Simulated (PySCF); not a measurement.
# Dy⁴²⁺, Dy⁴³⁺: ionisation energy in even-tempered 18s12p7d4f3g

Aim: the ionisation energy of dysprosium from differences of total energies, at each level of theory, and how far each lands from the tabulated value where there is one.

Program: PySCF 2.14.0. Level of theory: unrestricted determinants in a Gaussian basis, no spin-orbit coupling in the energies. These are calculated values, not measurements, unless marked.

## (1) What is computed

```
Element                                   : dysprosium (Z = 66)
Basis                                     : an even-tempered Gaussian basis (18 s from 8.4 bohr⁻², ratio 2.5; 12 p from 11 bohr⁻², ratio 2.5; 7 d from 11 bohr⁻², ratio 2.5; 4 f from 43 bohr⁻², ratio 2.7; 3 g from 64 bohr⁻², ratio 2.7)
Hamiltonian                               : the spin-free X2C one-electron Hamiltonian (Gaussian nucleus)
State 1                                   : Dy⁴²⁺: [Ar] 3d6, high-spin 5D determinant
State 2                                   : Dy⁴³⁺: [Ar] 3d5, high-spin 6S determinant
Methods                                   : UHF, LDA, PBE, PBE0, r2SCAN, M06-L, TPSS, MP2
Core shells frozen in the correlated runs : outer shells: [Ne] (for Dy⁴²⁺)
```

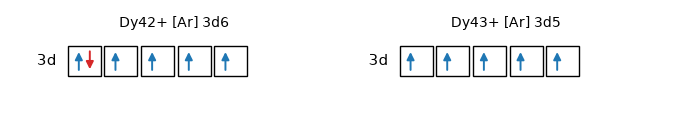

Outer shells as boxes.

One driver process ran all states and methods and kept the integrals in memory. Each run is shown as a PySCF script that sums up its settings (the driver passes frozen orbitals as a list and adds second-order terms of double hybrids); the logs are those of the runs themselves. The driver starts from symmetry-adapted Hartree-Fock orbitals, holds the occupation by maximum overlap and uses a logarithmic radial grid for functionals, so a plain start would take other cycles.

The integrals over 144 functions and the set-up took 1.4 s of CPU time.

## (2) Dy⁴²⁺: the ladder of methods

**UHF**

Contents of input.py:

```python
from pyscf import gto, scf, dft, mp, cc
mol = gto.M(atom="Dy 0 0 0", charge=42, spin=4, symmetry="D2h",
            basis=gto.etbs([(0, 18, 8.4, 2.5), (1, 12, 11, 2.5), (2, 7, 11, 2.5), (3, 4, 43, 2.7), (4, 3, 64, 2.7)]),
            nucmod="G")
mf = scf.UHF(mol).sfx2c1e()
mf.irrep_nelec = {'Ag': (5, 3), 'B1g': (1, 1), 'B2g': (1, 0), 'B3g': (1, 0), 'B1u': (2, 2), 'B2u': (2, 2), 'B3u': (2, 2)}
mf.kernel()
```

Output:

```text
damping factor = 0
level_shift factor = 0
DIIS = <class 'pyscf.scf.diis.CDIIS'>
diis_start_cycle = 1
diis_space = 10
diis_damp = 0
SCF conv_tol = 1e-09
SCF conv_tol_grad = None
number electrons alpha = 14  beta = 10
cycle= 1 E= -10820.5253578042  delta_E= -0.00717  |g|= 0.0367  |ddm|= 0.00918
cycle= 2 E= -10820.5253685299  delta_E= -1.07e-05  |g|= 0.00199  |ddm|= 0.000509
cycle= 3 E= -10820.525368591  delta_E= -6.11e-08  |g|= 0.000125  |ddm|= 5.67e-05
cycle= 4 E= -10820.5253685915  delta_E= -4.53e-10  |g|= 5.67e-06  |ddm|= 5.75e-06
converged SCF energy = -10820.5253685915  <S^2> = 6.0002096  2S+1 = 5.0000839
```

It used 21 s of CPU time after the integrals (shared host).

The occupied shells:

| shell | electrons | mean orbital energy (eV) | spread (eV) | rms radius (bohr) |
| --- | --- | --- | --- | --- |
| 1s α | 1 | -56297.9 | 0 | 0.0240 |
| 1s β | 1 | -56297.3 | 0 | 0.0240 |
| 2s α | 1 | -11322.1 | 0 | 0.0965 |
| 2s β | 1 | -11290.6 | 0 | 0.0965 |
| 2p α | 3 | -10312.1 | 7.862 | 0.0868 |
| 2p β | 3 | -10280.5 | 1.713 | 0.0868 |
| 3s α | 1 | -4057.9 | 0 | 0.240 |
| 3s β | 1 | -4021.1 | 0 | 0.240 |
| 3p α | 3 | -3741.2 | 9.481 | 0.238 |
| 3p β | 3 | -3695.5 | 4.247 | 0.238 |
| 3d α | 5 | -3364.9 | 13.245 | 0.213 |
| 3d β | 1 | -3334.9 | 0 | 0.213 |

⟨S²⟩ = 6.000, ⟨L²⟩ = 6.00.

Spin-orbit constants on these orbitals (cm⁻¹; bare nucleus, screened nucleus, mean field): 3d 155700, 132100, 130100. To first order in LS coupling the lowest level has J = 4 and lies 16.1 eV below the centre of the term.

Spin-orbit coupling is strong in this species (close to jj coupling), so the high-spin LS determinant is a model state, not a physical level.

**LDA**

Changes to input.py:

```diff
@@ -4,3 +4,3 @@
             nucmod="G")
-mf = scf.UHF(mol).sfx2c1e()
+mf = dft.UKS(mol, xc="LDA,VWN").sfx2c1e()
 mf.irrep_nelec = {'Ag': (5, 3), 'B1g': (1, 1), 'B2g': (1, 0), 'B3g': (1, 0), 'B1u': (2, 2), 'B2u': (2, 2), 'B3u': (2, 2)}
```

Output:

```text
damping factor = 0
level_shift factor = 0
DIIS = <class 'pyscf.scf.diis.CDIIS'>
diis_start_cycle = 1
diis_space = 10
diis_damp = 0
SCF conv_tol = 1e-09
SCF conv_tol_grad = None
number electrons alpha = 14  beta = 10
XC functionals = LDA,VWN
    P. A. M. Dirac.,  Math. Proc. Cambridge Philos. Soc. 26, 376 (1930)
    F. Bloch.,  Z. Phys. 57, 545 (1929)
    S. H. Vosko, L. Wilk, and M. Nusair.,  Can. J. Phys. 58, 1200 (1980)
cycle= 1 E= -10812.7557871873  delta_E= -0.027  |g|= 0.0804  |ddm|= 0.0491
cycle= 2 E= -10812.7558053478  delta_E= -1.82e-05  |g|= 0.00694  |ddm|= 0.00104
cycle= 3 E= -10812.7558055903  delta_E= -2.43e-07  |g|= 0.000506  |ddm|= 0.000127
cycle= 4 E= -10812.7558055921  delta_E= -1.78e-09  |g|= 7.84e-06  |ddm|= 1.08e-05
cycle= 5 E= -10812.7558055921  delta_E= -9.09e-12  |g|= 6.58e-08  |ddm|= 1.72e-07
converged SCF energy = -10812.7558055921  <S^2> = 6.0000504  2S+1 = 5.0000202
```

It used 1.7 s of CPU time after the integrals (shared host).

**PBE**

Changes to input.py:

```diff
@@ -4,3 +4,3 @@
             nucmod="G")
-mf = dft.UKS(mol, xc="LDA,VWN").sfx2c1e()
+mf = dft.UKS(mol, xc="PBE").sfx2c1e()
 mf.irrep_nelec = {'Ag': (5, 3), 'B1g': (1, 1), 'B2g': (1, 0), 'B3g': (1, 0), 'B1u': (2, 2), 'B2u': (2, 2), 'B3u': (2, 2)}
```

Output:

```text
damping factor = 0
level_shift factor = 0
DIIS = <class 'pyscf.scf.diis.CDIIS'>
diis_start_cycle = 1
diis_space = 10
diis_damp = 0
SCF conv_tol = 1e-09
SCF conv_tol_grad = None
number electrons alpha = 14  beta = 10
XC functionals = PBE
    J. P. Perdew, K. Burke, and M. Ernzerhof.,  Phys. Rev. Lett. 77, 3865 (1996)
    J. P. Perdew, K. Burke, and M. Ernzerhof.,  Phys. Rev. Lett. 78, 1396 (1997)
    J. P. Perdew, K. Burke, and M. Ernzerhof.,  Phys. Rev. Lett. 77, 3865 (1996)
    J. P. Perdew, K. Burke, and M. Ernzerhof.,  Phys. Rev. Lett. 78, 1396 (1997)
cycle= 1 E= -10821.7432859973  delta_E= -0.0192  |g|= 0.0352  |ddm|= 0.0384
cycle= 2 E= -10821.7432933703  delta_E= -7.37e-06  |g|= 0.0018  |ddm|= 0.000611
cycle= 3 E= -10821.7432933904  delta_E= -2.01e-08  |g|= 7.34e-05  |ddm|= 2.86e-05
cycle= 4 E= -10821.7432933904  delta_E= -3.27e-11  |g|= 8.5e-06  |ddm|= 1.7e-06
converged SCF energy = -10821.7432933904  <S^2> = 6.0000635  2S+1 = 5.0000254
```

It used 1.9 s of CPU time after the integrals (shared host).

**PBE0**

Changes to input.py:

```diff
@@ -4,3 +4,3 @@
             nucmod="G")
-mf = dft.UKS(mol, xc="PBE").sfx2c1e()
+mf = dft.UKS(mol, xc="PBE0").sfx2c1e()
 mf.irrep_nelec = {'Ag': (5, 3), 'B1g': (1, 1), 'B2g': (1, 0), 'B3g': (1, 0), 'B1u': (2, 2), 'B2u': (2, 2), 'B3u': (2, 2)}
```

Output:

```text
damping factor = 0
level_shift factor = 0
DIIS = <class 'pyscf.scf.diis.CDIIS'>
diis_start_cycle = 1
diis_space = 10
diis_damp = 0
SCF conv_tol = 1e-09
SCF conv_tol_grad = None
number electrons alpha = 14  beta = 10
XC functionals = PBE0
    C. Adamo and V. Barone.,  J. Chem. Phys. 110, 6158 (1999)
    M. Ernzerhof and G. E. Scuseria.,  J. Chem. Phys. 110, 5029 (1999)
cycle= 1 E= -10821.7567949071  delta_E= -0.0127  |g|= 0.03  |ddm|= 0.0283
cycle= 2 E= -10821.7567993371  delta_E= -4.43e-06  |g|= 0.00103  |ddm|= 0.000467
cycle= 3 E= -10821.7567993422  delta_E= -5.11e-09  |g|= 3.09e-05  |ddm|= 1.28e-05
cycle= 4 E= -10821.7567993422  delta_E= -1.09e-11  |g|= 3.85e-06  |ddm|= 7.94e-07
converged SCF energy = -10821.7567993422  <S^2> = 6.0000902  2S+1 = 5.0000361
```

CPU time 4.2 s on a shared host, the integrals not counted.

**r2SCAN**

Changes to input.py:

```diff
@@ -4,3 +4,3 @@
             nucmod="G")
-mf = dft.UKS(mol, xc="PBE0").sfx2c1e()
+mf = dft.UKS(mol, xc="R2SCAN").sfx2c1e()
 mf.irrep_nelec = {'Ag': (5, 3), 'B1g': (1, 1), 'B2g': (1, 0), 'B3g': (1, 0), 'B1u': (2, 2), 'B2u': (2, 2), 'B3u': (2, 2)}
```

Output:

```text
damping factor = 0
level_shift factor = 0
DIIS = <class 'pyscf.scf.diis.CDIIS'>
diis_start_cycle = 1
diis_space = 10
diis_damp = 0
SCF conv_tol = 1e-09
SCF conv_tol_grad = None
number electrons alpha = 14  beta = 10
XC functionals = R2SCAN
    J. W. Furness, A. D. Kaplan, J. Ning, J. P. Perdew, and J. Sun.,  J. Phys. Chem. Lett. 11, 8208-8215 (2020)
    J. W. Furness, A. D. Kaplan, J. Ning, J. P. Perdew, and J. Sun.,  J. Phys. Chem. Lett. 11, 9248-9248 (2020)
    J. W. Furness, A. D. Kaplan, J. Ning, J. P. Perdew, and J. Sun.,  J. Phys. Chem. Lett. 11, 8208-8215 (2020)
    J. W. Furness, A. D. Kaplan, J. Ning, J. P. Perdew, and J. Sun.,  J. Phys. Chem. Lett. 11, 9248-9248 (2020)
cycle= 1 E= -10822.2323245859  delta_E= -0.0124  |g|= 0.0315  |ddm|= 0.0243
cycle= 2 E= -10822.2323294204  delta_E= -4.83e-06  |g|= 0.00119  |ddm|= 0.000459
cycle= 3 E= -10822.2323294277  delta_E= -7.28e-09  |g|= 3.35e-05  |ddm|= 1.57e-05
cycle= 4 E= -10822.2323294277  delta_E= -1.82e-12  |g|= 3.92e-06  |ddm|= 7.44e-07
converged SCF energy = -10822.2323294277  <S^2> = 6.0001207  2S+1 = 5.0000483
```

It used 4.4 s of CPU time after the integrals (shared host).

**M06-L**

Changes to input.py:

```diff
@@ -4,3 +4,3 @@
             nucmod="G")
-mf = dft.UKS(mol, xc="R2SCAN").sfx2c1e()
+mf = dft.UKS(mol, xc="M06L").sfx2c1e()
 mf.irrep_nelec = {'Ag': (5, 3), 'B1g': (1, 1), 'B2g': (1, 0), 'B3g': (1, 0), 'B1u': (2, 2), 'B2u': (2, 2), 'B3u': (2, 2)}
```

Output:

```text
damping factor = 0
level_shift factor = 0
DIIS = <class 'pyscf.scf.diis.CDIIS'>
diis_start_cycle = 1
diis_space = 10
diis_damp = 0
SCF conv_tol = 1e-09
SCF conv_tol_grad = None
number electrons alpha = 14  beta = 10
XC functionals = M06L
    Y. Zhao and D. G. Truhlar.,  J. Chem. Phys. 125, 194101 (2006)
    Y. Zhao and D. G. Truhlar.,  J. Chem. Phys. 125, 194101 (2006)
    Y. Zhao and D. G. Truhlar.,  Theor. Chem. Acc. 120, 215 (2008)
cycle= 1 E= -10822.1021213782  delta_E= -0.0122  |g|= 0.286  |ddm|= 0.0371
cycle= 2 E= -10822.1021268105  delta_E= -5.43e-06  |g|= 0.0035  |ddm|= 0.000463
cycle= 3 E= -10822.1021268222  delta_E= -1.17e-08  |g|= 0.000146  |ddm|= 2.36e-05
cycle= 4 E= -10822.1021268223  delta_E= -7.64e-11  |g|= 1.68e-05  |ddm|= 2.56e-06
converged SCF energy = -10822.1021268223  <S^2> = 6.0001579  2S+1 = 5.0000631
```

It used 4.3 s of CPU time after the integrals (shared host).

**TPSS**

Changes to input.py:

```diff
@@ -4,3 +4,3 @@
             nucmod="G")
-mf = dft.UKS(mol, xc="M06L").sfx2c1e()
+mf = dft.UKS(mol, xc="TPSS").sfx2c1e()
 mf.irrep_nelec = {'Ag': (5, 3), 'B1g': (1, 1), 'B2g': (1, 0), 'B3g': (1, 0), 'B1u': (2, 2), 'B2u': (2, 2), 'B3u': (2, 2)}
```

Output:

```text
damping factor = 0
level_shift factor = 0
DIIS = <class 'pyscf.scf.diis.CDIIS'>
diis_start_cycle = 1
diis_space = 10
diis_damp = 0
SCF conv_tol = 1e-09
SCF conv_tol_grad = None
number electrons alpha = 14  beta = 10
XC functionals = TPSS
    J. Tao, J. P. Perdew, V. N. Staroverov, and G. E. Scuseria.,  Phys. Rev. Lett. 91, 146401 (2003)
    J. P. Perdew, J. Tao, V. N. Staroverov, and G. E. Scuseria.,  J. Chem. Phys. 120, 6898 (2004)
    J. Tao, J. P. Perdew, V. N. Staroverov, and G. E. Scuseria.,  Phys. Rev. Lett. 91, 146401 (2003)
    J. P. Perdew, J. Tao, V. N. Staroverov, and G. E. Scuseria.,  J. Chem. Phys. 120, 6898 (2004)
cycle= 1 E= -10822.0869538602  delta_E= -0.0129  |g|= 0.0382  |ddm|= 0.0314
cycle= 2 E= -10822.0869622118  delta_E= -8.35e-06  |g|= 0.00293  |ddm|= 0.000666
cycle= 3 E= -10822.0869622715  delta_E= -5.97e-08  |g|= 0.000277  |ddm|= 6.28e-05
cycle= 4 E= -10822.086962272  delta_E= -5.02e-10  |g|= 6.62e-06  |ddm|= 5.62e-06
converged SCF energy = -10822.086962272  <S^2> = 6.000078  2S+1 = 5.0000312
```

It used 4.7 s of CPU time after the integrals (shared host).

**MP2 (outer shells)**

Changes to input.py:

```diff
@@ -4,4 +4,5 @@
             nucmod="G")
-mf = dft.UKS(mol, xc="TPSS").sfx2c1e()
+mf = scf.UHF(mol).sfx2c1e()
 mf.irrep_nelec = {'Ag': (5, 3), 'B1g': (1, 1), 'B2g': (1, 0), 'B3g': (1, 0), 'B1u': (2, 2), 'B2u': (2, 2), 'B3u': (2, 2)}
 mf.kernel()
+mp.UMP2(mf, frozen=5).kernel()
```

No log was kept for this step.

CPU time 3 s on a shared host, the integrals not counted.

With 14 electrons correlated, the MP2 correlation energy is -0.54872 hartree (-0.19153 same spin, -0.35719 opposite spin); the SCS form gives -0.49247. Largest pairs of shells: 3p-3d -0.2347, 3d-3d -0.1272, 3p-3p -0.0997, 3s-3p -0.0425, 3s-3d -0.0392.

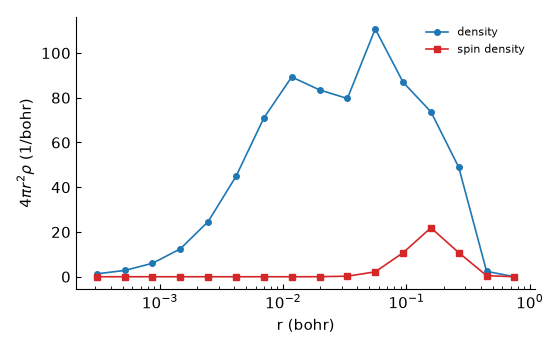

Radial density 4πr²ρ of Dy⁴²⁺ at UHF, without picture-change correction, at 16 stored radii joined by straight lines.

(Part 1 of 2 ends here.)
